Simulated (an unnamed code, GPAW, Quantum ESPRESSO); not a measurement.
# Bands by layer and vacuum level of monolayer ZrSeS, part 2 of 9

How far below the vacuum do the levels of monolayer ZrSeS lie, and where along the normal do they sit?

unnamed code, Quantum ESPRESSO 7.5 and GPAW 26.7.0; DFT, LDA, plane-wave PAW, default files, scalar-relativistic (the session's first sound run).

So far, gap on the k-mesh (eV): step 2 (the crystal that the slab is cut from) 0.587.

### 3. Relaxing the atoms

System of this step: ZrSeS. The cell holds 3 atoms: 1 S, 1 Zr and 1 Se. Its edges and angles: a = 3.750 Å, b = 3.750 Å, c = 17.997 Å, α = 90.0°, β = 90.0°, γ = 120.0°. It derives from ZrSeS. How the cell was made: sheets cut from a layered crystal; 1 sheet. Regions: L1, 1 atom (1 S); L2, 1 atom (1 Zr); L3, 1 atom (1 Se). Vacuum lies along c.

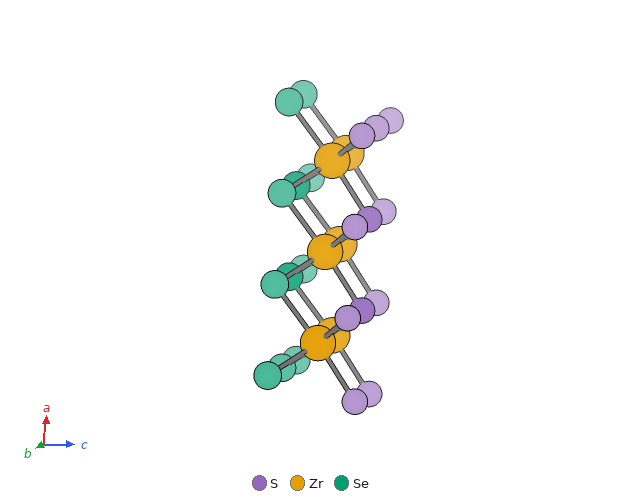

The cell of this step (sulfur purple, zirconium orange, selenium teal). 2×1×1 cells are drawn. Some periodic images of atoms are drawn too.

Levels and vacuum steps follow bond lengths, so the atoms are relaxed first. A dipole correction cancels the field between unlike faces. A dispersion term is on. Its parameters are those fitted for PBE, a rough choice beside LDA, which binds strongly by itself.

Contents of input.yaml:

```yaml
crystal:
  lattice:
    - [3.750023834, 0.0, 0.0]
    - [-1.875011917, 3.247615905, 0.0]
    - [0.0, 0.0, 17.9972878938]
  atoms:
    - { symbol: S, position: [0.333333333, 0.666666667, 0.583270544] }
    - { symbol: Zr, position: [0.0, 0.0, 0.506500545] }
    - { symbol: Se, position: [0.666666667, 0.333333333, 0.416729456] }
kpoints:
  mp_grid: { grid: [6, 6, 1] }
scf:
  occupations: { method: fermi_dirac, width: 0.02 }
  n_extra_bands: 8
hamiltonian:
  xc: lda
  pseudopotentials: { kind: paw }
  dispersion: d3bj
output:
  forces: true
  write_potential: true
  volumetric_format: []
efield:
  axis: 3
  dipole_correction: true
relax:
  f_tol: 0.03
  max_steps: 45
```

The run is started by

```sh
dft run input.yaml --threads 4 --pin off --max-ram 12288MiB --backend cpu --events-out ev --progress --plain --runs-dir out
```

Numbers of over 12 decimals in the logs are rounded to 6 here.

Output:

```text
Warning: the engine holds no damping parameters fitted to this dispersion correction and functional, so the run takes those fitted to pbe (hamiltonian.dispersion, under Limitations)
[...]
Crystal: 3 atoms, lattice volume = 219.182 Å³
Basis set: ecut = 420 eV, 4309 PW (Γ)
Bands: 25, of which v1, the nominal top of the filled ones, is band 17 counted from 1 (16 counted from 0)
Symmetry: 6 space group operations
[...]
k-points: 7 of 36 (time reversal used)
[...]
SCF iter   1: F=—  HF=-10335.196994 eV  |F-HF|=—  |Δ(HF+E_count)|=         —  Δρ=3.58e-3  dr2=6.05e-2  ethr=1.77e-3  p=-0.004 e·Å  D=-2.94e-3 V/Å  ΔV_dip=0.05 eV  dr2_dipole=8.25e-3  V_vac-E_F(+/−)=5.73/5.68 eV  ⟨swp⟩=7.9  Hψ=929  notcnv=0
efield: sawtooth ramp at fractional position 0.9500 (placed from the atoms, in the widest stretch of the axis that holds none; the zero of the levels goes with the place), width 0.1000; the density the first Hamiltonian is built on has a dipole p = -0.004 e·Å; the dipole correction subtracts the counter field D = -2.94e-3 V/Å, which shifts the + side's vacuum level by +0.05 eV against the − side's; the planar-averaged density in the ramp window peaks in size at 4.4e-5 e/Å³
[...]
SCF iter   2: F=—  HF=-10335.197604 eV  |F-HF|=—  |Δ(HF+E_count)|=   6.10e-4  Δρ=2.45e-3  dr2=7.01e-2  ethr=1.78e-4  p=0.029 e·Å  D=2.40e-2 V/Å  ΔV_dip=-0.43 eV  dr2_dipole=2.12e-2  V_vac-E_F(+/−)=5.45/5.89 eV  ⟨swp⟩=3.0  Hψ=331  notcnv=0  defer=18
[...]
SCF iter   6: F=-10335.187967 eV  HF=-10335.187966 eV  |F-HF|=9.96e-7  |Δ(HF+E_count)|=   7.36e-6  Δρ=2.70e-5  dr2=2.98e-6  ethr=6.62e-8  p=0.003 e·Å  D=2.83e-3 V/Å  ΔV_dip=-0.05 eV  dr2_dipole=2.83e-7  V_vac-E_F(+/−)=5.72/5.78 eV  ⟨swp⟩=12.1  Hψ=1471  notcnv=0
SCF 1 converged in 6 iterations: F = -10335.187967 eV  dr2 = 2.98e-6
[...]
relax step   1: F+E_penalty+E_count = -10335.18796734 eV  Δ(F+E_penalty+E_count) = +0.000e0 eV  max|allowed force component| = 5.379e-1 eV/Å  Δτ_max = 0.0000 Å  (6 SCF iters, dr2 threshold 2.25e-5 eV, accepted)
[...]
iter 1 solved again at ethr=2.87e-4 eV; its pass at ethr=3.10e-3 eV (dr2=9.76e-2 eV) is discarded
SCF iter   1: F=—  HF=-10335.163011 eV  |F-HF|=—  |Δ(HF+E_count)|=         —  Δρ=4.11e-3  dr2=1.22e-1  ethr=2.87e-4  p=0.003 e·Å  D=2.83e-3 V/Å  ΔV_dip=-0.05 eV  dr2_dipole=3.07e-4  V_vac-E_F(+/−)=5.75/5.80 eV  ⟨swp⟩=2.0  Hψ=776  notcnv=0  defer=14
efield: sawtooth ramp at fractional position 0.9500 (handed on by an earlier solve), width 0.1000; the density the first Hamiltonian is built on has a dipole p = 0.003 e·Å; the dipole correction subtracts the counter field D = 2.83e-3 V/Å, which shifts the + side's vacuum level by -0.05 eV against the − side's; the planar-averaged density in the ramp window peaks in size at 7.3e-6 e/Å³
eigensolver tolerance schedule calibrated: the retry pair's looser diagonalisation under-reported the residual by θ = 0.20 (0.19/decade); ethr = c·dr2/N_el runs at the constant in force after the calibration composes with the one it found (an armed cap, an earlier calibration), c = 2.7e-2
[...]
SCF iter   2: F=—  HF=-10335.141000 eV  |F-HF|=—  |Δ(HF+E_count)|=   2.20e-2  Δρ=2.29e-3  dr2=2.49e-2  ethr=9.68e-5  p=-0.003 e·Å  D=-2.50e-3 V/Å  ΔV_dip=0.04 eV  dr2_dipole=1.13e-3  V_vac-E_F(+/−)=5.58/5.53 eV  ⟨swp⟩=3.3  Hψ=331  notcnv=0  defer=17
[...]
SCF iter   6: F=-10335.135494 eV  HF=-10335.135493 eV  |F-HF|=1.06e-6  |Δ(HF+E_count)|=   4.22e-6  Δρ=3.89e-5  dr2=4.16e-6  ethr=1.44e-8  p=0.004 e·Å  D=2.95e-3 V/Å  ΔV_dip=-0.05 eV  dr2_dipole=1.28e-7  V_vac-E_F(+/−)=5.61/5.66 eV  ⟨swp⟩=12.3  Hψ=1454  notcnv=0
SCF 2 converged in 6 iterations: F = -10335.135494 eV  dr2 = 4.16e-6
relax step   2: F+E_penalty+E_count = -10335.13549394 eV  Δ(F+E_penalty+E_count) = +5.247e-2 eV  max|allowed force component| = 1.093e0 eV/Å  Δτ_max = 0.1382 Å  (6 SCF iters, dr2 threshold 1.81e-5 eV, rejected (line search))
SCF iter   1: F=—  HF=-10335.223983 eV  |F-HF|=—  |Δ(HF+E_count)|=         —  Δρ=2.74e-3  dr2=5.83e-2  ethr=1.33e-3  p=0.004 e·Å  D=2.95e-3 V/Å  ΔV_dip=-0.05 eV  dr2_dipole=1.16e-3  V_vac-E_F(+/−)=5.60/5.65 eV  ⟨swp⟩=4.0  Hψ=478  notcnv=0  defer=19
[...]
SCF iter   8: F=-10335.213250 eV  HF=-10335.213250 eV  |F-HF|=6.03e-9  |Δ(HF+E_count)|=   4.31e-8  Δρ=1.71e-6  dr2=9.11e-9  ethr=2.94e-10  p=0.007 e·Å  D=5.76e-3 V/Å  ΔV_dip=-0.10 eV  dr2_dipole=1.77e-10  V_vac-E_F(+/−)=5.65/5.76 eV  ⟨swp⟩=9.7  Hψ=1016  notcnv=0
SCF 3 converged in 8 iterations: F = -10335.213250 eV  dr2 = 9.11e-9
relax step   3: F+E_penalty+E_count = -10335.21325001 eV  Δ(F+E_penalty+E_count) = -2.528e-2 eV  max|allowed force component| = 6.221e-2 eV/Å  Δτ_max = 0.0529 Å  (8 SCF iters, accepted)
SCF iter   1: F=—  HF=-10335.213497 eV  |F-HF|=—  |Δ(HF+E_count)|=         —  Δρ=1.17e-4  dr2=1.10e-4  ethr=2.74e-6  p=0.007 e·Å  D=5.76e-3 V/Å  ΔV_dip=-0.10 eV  dr2_dipole=2.34e-5  V_vac-E_F(+/−)=5.65/5.75 eV  ⟨swp⟩=2.0  Hψ=369  notcnv=0  defer=19
[...]
SCF iter   5: F=-10335.213449 eV  HF=-10335.213449 eV  |F-HF|=8.46e-9  |Δ(HF+E_count)|=   1.37e-7  Δρ=4.74e-6  dr2=4.79e-8  ethr=2.94e-10  p=0.008 e·Å  D=6.56e-3 V/Å  ΔV_dip=-0.12 eV  dr2_dipole=1.58e-11  V_vac-E_F(+/−)=5.64/5.76 eV  ⟨swp⟩=9.1  Hψ=1178  notcnv=0
SCF 4 converged in 5 iterations: F = -10335.213449 eV  dr2 = 4.79e-8
relax step   4: F+E_penalty+E_count = -10335.21344942 eV  Δ(F+E_penalty+E_count) = -1.994e-4 eV  max|allowed force component| = 1.813e-2 eV/Å  Δτ_max = 0.0037 Å  (5 SCF iters, accepted)
NSCF: frozen V_eff on 7 k-points
the band table was solved once a step of the walk had ended and its energy, with any forces and stress, was formed, with the checks that follow a solve (1218 applications of the Hamiltonian). They found nothing against the state; the energy, forces and stress were not computed again (output.eigenvalues in the input reference)
WARN: The output density's exchange-correlation potential varies sharply where the density is thin. Do not read a vacuum level from v_tot or v_xc, or from such a field of the output density. On a cell that repeats whose density bears no net charge and no dipole along the vacuum's axis use v_es (v_loc + v_h of the components); under efield.dipole_correction with no amplitude use v_es + v_field, which holds any externa [...]
SCF converged after 5 iterations
Free energy (F): -10335.213449 eV
[...]
Internal energy: -10335.213449 eV  (E = F + TS)
E sigma→0 (E₀):  -10335.213449 eV
Fermi energy:    -1.129936 eV
Dipole field:    D = 0.006564 V/Å  (p = 0.007951 e·Å, saw-weighted, corrected)
Work function:   Φ+ = 5.6437 eV   Φ− = 5.7619 eV
Levels:          The Fermi level and band energies are counted from a zero that moves with the ramp; work functions are not
[...]
--- Forces (eV/Å), atoms counted from 1 ---
  atom   1  S      0.00000000    -0.00000000    -0.00935772
  atom   2  Zr     0.00000000     0.00000000     0.01820034
  atom   3  Se     0.00000000     0.00000000    -0.00863542
  max |Σ_I F_I| component: 2.07e-4 eV/Å
--- Band table (eV; the first three rows and the last of 7) ---
  k-point 0: bands = [... 13 lower, -4.5661, -2.5522, -1.5467, -1.5467, -0.3535, -0.3535, 0.6688, 3.3256, ... 4 higher]
  k-point 1: bands = [... 13 lower, -4.4199, -3.1018, -2.2028, -2.1023, -0.2876, 0.4344, 1.0595, 2.4976, ... 4 higher]
  k-point 2: bands = [... 13 lower, -4.2621, -4.1497, -2.6241, -2.4641, -0.5787, 1.0596, 1.3720, 3.1209, ... 4 higher]
  k-point 6: bands = [... 13 lower, -4.9294, -3.6032, -3.4360, -3.3533, 0.2572, 0.9895, 1.3208, 3.1205, ... 4 higher]
--- Relaxed structure (4 steps of the walk, 3 accepted, 0 SCFs on fresh bases) ---
  F+E_penalty+E_count = -10335.21344942 eV   max|allowed force component| = 1.813e-2 eV/Å
  atoms:
    - { symbol: S, position: [0.333333, 0.666667, 0.580424] }
    - { symbol: Zr, position: [0, 0, 0.506680] }
    - { symbol: Se, position: [0.666667, 0.333333, 0.419396] }
```

It took 2.8 s on 4 threads of Intel Xeon Platinum 8488C (Sapphire Rapids), shared host; peak memory 0.51 GiB.

The steps of the relaxation:

```csv
step,energy less that of the first step (eV),largest force component (eV/Å)
1,0.0000,0.5379
2,0.0525,1.0931
3,-0.0253,0.0622
4,-0.0255,0.0181
```

Relaxation step 2 was tried and not accepted.

Forces are held to the 6 operations that the run works with; a distortion that breaks them can't arise in this run.

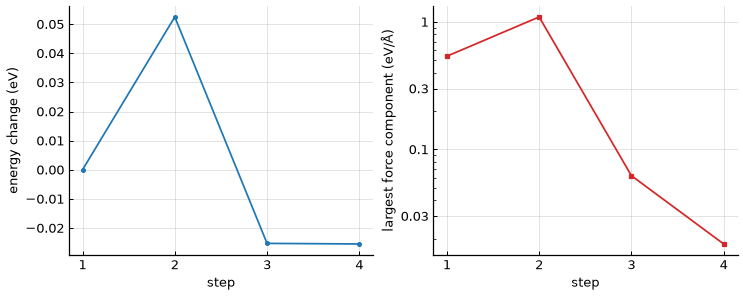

Energy and largest force along the relaxation.

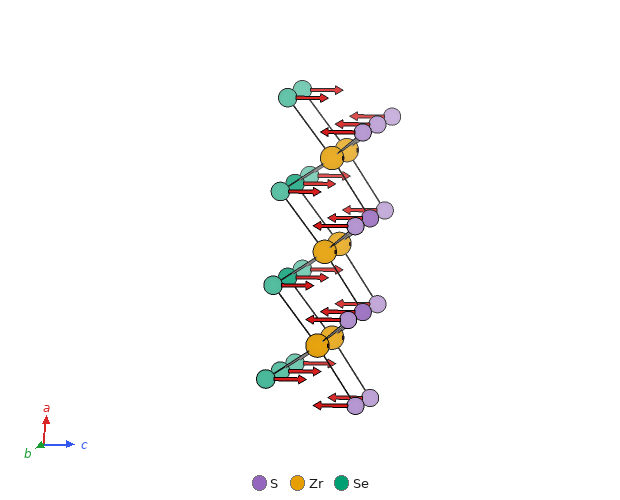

Displacements in the relaxation, exaggerated; the longest in the cell stands for 0.05 Å. 2×1×1 cells are drawn. Some periodic images of atoms are drawn too.

The atoms that moved most (Å):

```csv
atom,dx,dy,dz,length
S1,0.000,0.000,-0.051,0.051
Se3,0.000,0.000,0.048,0.048
```

The relaxed structure:

```
S Zr Se
1.0
     3.75002    0.00000    0.00000
    -1.87501    3.24762    0.00000
     0.00000    0.00000   17.99729
S Zr Se
1 1 1
Cartesian
  0.0000 2.1651 10.4461
  0.0000 0.0000 9.1189
  1.8750 1.0825 7.5480
```

This step gave:

| Property | Result |
| --- | --- |
| free energy | -10335.2134 eV |
| Fermi energy | -1.130 eV |
| gap on the k-mesh | 0.8416 eV |
| ionisation potential, upper face | 6.061 eV |
| upper vacuum level less the lowest empty level (Kohn–Sham affinity) | 5.219 eV |
| ionisation potential, lower face | 6.179 eV |

The relaxation ends 8.5 meV an atom lower, with a largest force component of 0.018 eV/Å.

(Part 2 of 9 ends here.)

[Logs are printed without paths, hosts, clocks, repeated set-up lines and the standing remarks that a program may print on its own settings, such as how far it seeks lower states.]

[Hosts, paths, dates, database ids (printed as entryN), source tags and the programs' standing remarks are cut or masked in the printed files.]

[Maps of the electrostatic potential energy from the unnamed code leave out the sawtooth potential of an applied field or a dipole correction, so their vacuum need not be flat; work functions include it.]
